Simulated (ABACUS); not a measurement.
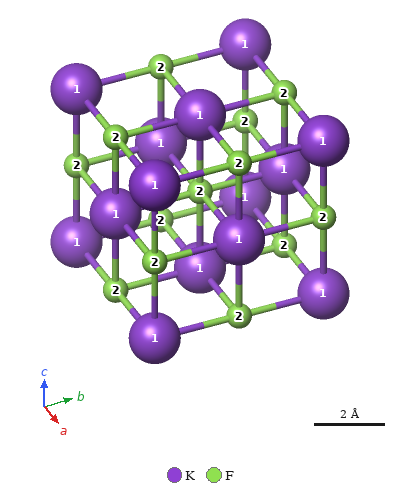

**Figure 1.** The structure (ball-and-stick view of the cell 4 times as large as that of the calculation, set on its symmetry axes, seen at an oblique angle; atoms are numbered from 1 in the order of the input). Near neighbours in the crystal (not all of them lie inside the picture): K has 6 F at 2.67 Å; F has 6 K at 2.67 Å.

# Run report: KF, band-structure run (part 1 of 2)

System: KF (Fm-3m, 2 atoms in the cell).
Method: Kohn-Sham DFT of a periodic cell, PBE, SPMS ONCV 1.0 PBE, no spin polarisation (ABACUS 3.10.1).

The structure derives from an entry of the Crystallography Open Database.

**The input**
```python
"""ABACUS run from a structure file: ASE reads it, the script writes STRU, KPT and INPUT."""
import re
import subprocess
from ase.io import read
from ase.units import Bohr

atoms = read("POSCAR")
atoms = atoms[(-atoms.numbers).argsort(kind="stable")]  # ABACUS lists atoms element by element
pseudo = {'K': '19_K_9_2.2_2.7_pbe_n_v1.0.upf', 'F': '09_F_7_1.5_1.5_pbe_n_v1.0.upf'}
orbital = {'K': 'K_confined-atom_10au_2s1p.orb', 'F': 'F_confined-atom_6au_1s1p.orb'}
magmoms = None
kmesh = [8, 8, 8]
params = {
    'suffix': 'KF',
    'calculation': 'scf',
    'basis_type': 'lcao',
    'pseudo_dir': './',
    'orbital_dir': './',
    'symmetry': 1,
    'dft_functional': 'pbe',
    'ecutwfc': 100,
    'pseudo_rcut': 10,
    'nspin': 1,
    'nbands': 9,
    'ks_solver': 'genelpa',
    'smearing_method': 'fd',
    'smearing_sigma': 0.00367493,
    'scf_thr': 1e-07,
    'scf_nmax': 100,
    'mixing_type': 'broyden',
    'mixing_beta': 0.7,
    'cal_force': 1,
    'cal_stress': 1,
    'out_mul': 1,
    'out_chg': 1,
}

symbols = atoms.get_chemical_symbols()
elements = list(dict.fromkeys(symbols))
lines = ["ATOMIC_SPECIES"] + [f"{e} {atoms.get_masses()[symbols.index(e)]:.4f} {pseudo[e]}" for e in elements]
if orbital:
    lines += ["", "NUMERICAL_ORBITAL"] + [orbital[e] for e in elements]
lines += ["", "LATTICE_CONSTANT", f"{1 / Bohr:.10f}", "", "LATTICE_VECTORS"]
lines += [" ".join(f"{x:.10f}" for x in v) for v in atoms.cell]
lines += ["", "ATOMIC_POSITIONS", "Direct"]
for e in elements:
    lines += ["", e, "0.0", str(symbols.count(e))]
    for i, p in enumerate(atoms.get_scaled_positions(wrap=False)):
        if symbols[i] == e:
            mag = "" if magmoms is None else " mag " + " ".join(str(x) for x in (magmoms[i] if isinstance(magmoms[i], list) else [magmoms[i]]))
            lines.append(" ".join(f"{x:.10f}" for x in p) + " 1 1 1" + mag)
open("STRU", "w").write("\n".join(lines) + "\n")
open("KPT", "w").write("K_POINTS\n0\nGamma\n%d %d %d 0 0 0\n" % tuple(kmesh))
open("INPUT", "w").write("INPUT_PARAMETERS\n" + "".join(f"{k:<20s}{v}\n" for k, v in params.items()))

done = subprocess.run(['mpirun', '-np', '4', 'abacus'])
if done.returncode:
    raise SystemExit(done.returncode)
log = open("OUT.KF/running_scf.log").read()
print("final energy (eV):", re.findall(r"FINAL_ETOT_IS (\S+)", log))
```

**File POSCAR**
```
KF
1.0
    0.0000000000      2.6718500000      2.6718500000
    2.6718500000      0.0000000000      2.6718500000
    2.6718500000      2.6718500000      0.0000000000
K F
1 1
Direct
    0.0000000000      0.0000000000      0.0000000000
    0.5000000000      0.5000000000      0.5000000000
```

**File INPUT**
```
INPUT_PARAMETERS
suffix              KF
calculation         scf
basis_type          lcao
pseudo_dir          ./
orbital_dir         ./
symmetry            1
dft_functional      pbe
ecutwfc             100
pseudo_rcut         10
nspin               1
nbands              9
ks_solver           genelpa
smearing_method     fd
smearing_sigma      0.00367493
scf_thr             1e-07
scf_nmax            100
mixing_type         broyden
mixing_beta         0.7
cal_force           1
cal_stress          1
out_mul             1
out_chg             1
```

**File STRU**
```
ATOMIC_SPECIES
K 39.0983 19_K_9_2.2_2.7_pbe_n_v1.0.upf
F 18.9984 09_F_7_1.5_1.5_pbe_n_v1.0.upf

NUMERICAL_ORBITAL
K_confined-atom_10au_2s1p.orb
F_confined-atom_6au_1s1p.orb

LATTICE_CONSTANT
1.8897261258

LATTICE_VECTORS
0.0000000000 2.6718500000 2.6718500000
2.6718500000 0.0000000000 2.6718500000
2.6718500000 2.6718500000 0.0000000000

ATOMIC_POSITIONS
Direct

K
0.0
1
0.0000000000 0.0000000000 -0.0000000000 1 1 1

F
0.0
1
0.5000000000 0.5000000000 0.5000000000 1 1 1
```

**File KPT**
```
K_POINTS
0
Gamma
8 8 8 0 0 0
```

Machine: 4 threads of Intel Xeon @ 2.90GHz (Ice Lake), 16 GiB of memory available, shared host.

Command:
```bash
OMP_NUM_THREADS=1 python run_abacus.py > log
```

**Log**
```
ABACUS v3.10.1

               Atomic-orbital Based Ab-initio Computation at UStc

 ------------------------------------------------------------------------------------

 READING GENERAL INFORMATION
                           global_out_dir = OUT.KF/
                           global_in_card = INPUT
                               pseudo_dir = ./
                              orbital_dir = ./
                                    DSIZE = 4
                                    GSIZE = 1

 READING UNITCELL INFORMATION
                                    ntype = 2
                  lattice constant (Bohr) = 1.88973
              lattice constant (Angstrom) = 1

 READING ATOM TYPE 1
                               atom label = K
                      L=0, number of zeta = 2
                      L=1, number of zeta = 1
             number of atom for this type = 1

 READING ATOM TYPE 2
                               atom label = F
                      L=0, number of zeta = 1
                      L=1, number of zeta = 1
             number of atom for this type = 1

                        TOTAL ATOM NUMBER = 2
DIRECT COORDINATES
    atom                   x                   y                   z     mag                  vx                  vy                  vz
taud_K1            0.0000000000        0.0000000000        0.0000000000  0.0000        0.0000000000        0.0000000000        0.0000000000
taud_F1            0.5000000000        0.5000000000        0.5000000000  0.0000        0.0000000000        0.0000000000        0.0000000000

                          Volume (Bohr^3) = 257.432
                             Volume (A^3) = 38.1475

 Lattice vectors: (Cartesian coordinate: in unit of a_0)
                   +0            +2.67185            +2.67185
             +2.67185                  +0            +2.67185
             +2.67185            +2.67185                  +0
 Reciprocal vectors: (Cartesian coordinate: in unit of 2 pi/a_0)
            -0.187136           +0.187136           +0.187136
            +0.187136           -0.187136           +0.187136
            +0.187136           +0.187136           -0.187136
 The esolver type has been set to : ksdft_lcao

                PAO radial cut off (Bohr) = 10

 Read in pseudopotential file is 19_K_9_2.2_2.7_pbe_n_v1.0.upf
                     pseudopotential type = NC
          exchange-correlation functional = PBE
                 nonlocal core correction = 1
                        valence electrons = 9
                                     lmax = 2
                           number of zeta = 3
                     number of projectors = 6
                           L of projector = 0
                           L of projector = 0
                           L of projector = 1
                           L of projector = 1
                           L of projector = 2
                           L of projector = 2
                PAO radial cut off (Bohr) = 10

 Read in pseudopotential file is 09_F_7_1.5_1.5_pbe_n_v1.0.upf
                     pseudopotential type = NC
          exchange-correlation functional = PBE
                 nonlocal core correction = 1
                        valence electrons = 7
                                     lmax = 2
                           number of zeta = 2
                     number of projectors = 5
                           L of projector = 0
                           L of projector = 0
                           L of projector = 1
                           L of projector = 1
                           L of projector = 2
     initial pseudo atomic orbital number = 9

 SETUP THE ELECTRONS NUMBER
             electron number of element K = 9
       total electron number of element K = 9
             electron number of element F = 7
       total electron number of element F = 7
            AUTOSET number of electrons:  = 16
                           occupied bands = 8
                                   NLOCAL = 9
                                   NBANDS = 9
                                   NBANDS = 9
                                   NLOCAL = 9

%%%%%%%%%%%%%%%%%%%%%%%%%%%%%%%%%%%%%%%%%%%%%%%%%%%%%%%%%%%%%%%%%%%%%%%%%%%%%%%%%%%%%%%%%%%%%%%%%%%%%%%%%%
 Warning: the number of valence electrons in pseudopotential > 1 for K: [Ar] 4s1
 Pseudopotentials with additional electrons can yield (more) accurate outcomes, but may be less efficient.
 If you're confident that your chosen pseudopotential is appropriate, you can safely ignore this warning.
%%%%%%%%%%%%%%%%%%%%%%%%%%%%%%%%%%%%%%%%%%%%%%%%%%%%%%%%%%%%%%%%%%%%%%%%%%%%%%%%%%%%%%%%%%%%%%%%%%%%%%%%%%

 SETUP THE PLANE WAVE BASIS
 energy cutoff for charge/potential (unit:Ry) = 400
            fft grid for charge/potential = [ 45, 45, 45 ]
                        fft grid division = [ 3, 3, 3 ]
        big fft grid for charge/potential = [ 15, 15, 15 ]
                                     nbxx = 900
                                     nrxx = 24300

 SETUP PLANE WAVES FOR CHARGE/POTENTIAL
                    number of plane waves = 34717
                         number of sticks = 1405

 PARALLEL PW FOR CHARGE/POTENTIAL
     PROC   COLUMNS(POT)             PW
        1            352           8679
        2            352           8679
        3            349           8680
        4            352           8679
 --------------- sum -------------------
        4           1405          34717
                            number of |g| = 346
                                  max |g| = 36.1406
                                  min |g| = 0

----------- Double Check Mixing Parameters Begin ------------
mixing_type: broyden
mixing_beta: 0.7
mixing_gg0: 1
mixing_gg0_min: 0.1
mixing_ndim: 8
----------- Double Check Mixing Parameters End ------------

 LATTICE VECTORS: (CARTESIAN COORDINATE: IN UNIT OF A0)
                   +0            +2.67185            +2.67185
             +2.67185                  +0            +2.67185
             +2.67185            +2.67185                  +0
                       right hand lattice = 1
                                   NORM_A = 3.77857
                                   NORM_B = 3.77857
                                   NORM_C = 3.77857
                           ALPHA (DEGREE) = 60
                           BETA  (DEGREE) = 60
                           GAMMA (DEGREE) = 60

 The lattice vectors have been changed (STRU_SIMPLE.cif)

(for optimal symmetric configuration:)
                             BRAVAIS TYPE = 3
                     BRAVAIS LATTICE NAME = 03. Cubic F (face-centered)
                                    ibrav = 3
                                    IBRAV = 3
                                  BRAVAIS = FACE CENTERED CUBIC
                       LATTICE CONSTANT A = 5.3437
Original cell was already a primitive cell.
                        ROTATION MATRICES = 48
              PURE POINT GROUP OPERATIONS = 48
                   SPACE GROUP OPERATIONS = 48
                              POINT GROUP = O_h
               POINT GROUP IN SPACE GROUP = O_h

 SETUP K-POINTS
                                    nspin = 1
                   Input type of k points = Monkhorst-Pack(Gamma)
                                   nkstot = 512
                       right hand lattice = 1
(for reciprocal lattice: )
                             BRAVAIS TYPE = 2
                     BRAVAIS LATTICE NAME = 02. Cubic I (body-centered)
                                    ibrav = 2
                       right hand lattice = 1
(for k-lattice: )
                             BRAVAIS TYPE = 2
                     BRAVAIS LATTICE NAME = 02. Cubic I (body-centered)
                                    ibrav = 2
                       right hand lattice = 1
                        ROTATION MATRICES = 48
                               nkstot_ibz = 29
K-POINTS REDUCTION ACCORDING TO SYMMETRY
     IBZ    DIRECT_X    DIRECT_Y    DIRECT_Z  WEIGHT  ibz2bz
       1  0.00000000  0.00000000  0.00000000  0.0020       0
       2  0.12500000  0.12500000  0.12500000  0.0156       1
       3  0.25000000  0.25000000  0.25000000  0.0156       2
       4  0.37500000  0.37500000  0.37500000  0.0156       3
       5  0.50000000  0.50000000  0.50000000  0.0078       4
       6  0.12500000  0.12500000  0.00000000  0.0117       9
       7  0.25000000  0.25000000  0.12500000  0.0469      10
       8  0.37500000  0.37500000  0.25000000  0.0469      11
       9  0.50000000  0.50000000  0.37500000  0.0469      12
      10  0.50000000  0.37500000  0.37500000  0.0469      13
      11  0.37500000  0.25000000  0.25000000  0.0469      14
      12  0.12500000  0.12500000  0.25000000  0.0234      15
      13  0.25000000  0.25000000  0.00000000  0.0117      18
      14  0.37500000  0.37500000  0.12500000  0.0469      19
      15  0.50000000  0.50000000  0.25000000  0.0469      20
      16 -0.37500000  0.37500000  0.37500000  0.0469      21
      17  0.50000000  0.25000000  0.25000000  0.0234      22
      18  0.37500000  0.37500000  0.00000000  0.0117      27
      19  0.50000000  0.50000000  0.12500000  0.0469      28
      20 -0.25000000  0.37500000  0.37500000  0.0234      29
      21  0.50000000  0.50000000  0.00000000  0.0059      36
      22  0.37500000  0.25000000  0.12500000  0.0469      83
      23  0.50000000  0.37500000  0.25000000  0.0938      84
      24  0.50000000  0.37500000 -0.37500000  0.0469      85
      25  0.50000000  0.37500000  0.12500000  0.0469      92
      26  0.50000000  0.37500000 -0.25000000  0.0938      93
      27 -0.37500000  0.37500000  0.25000000  0.0469      94
      28 -0.12500000  0.50000000  0.37500000  0.0234     101
      29  0.50000000  0.25000000 -0.25000000  0.0117     166

                               nkstot now = 29
[... K-POINTS DIRECT COORDINATES: 29 rows ...]

           k-point number in this process = 29
       minimum distributed K point number = 29
[... stars of the k points ...]

[... K-POINTS CARTESIAN COORDINATES: 29 rows ...]

[... K-POINTS DIRECT COORDINATES: 29 rows ...]
```
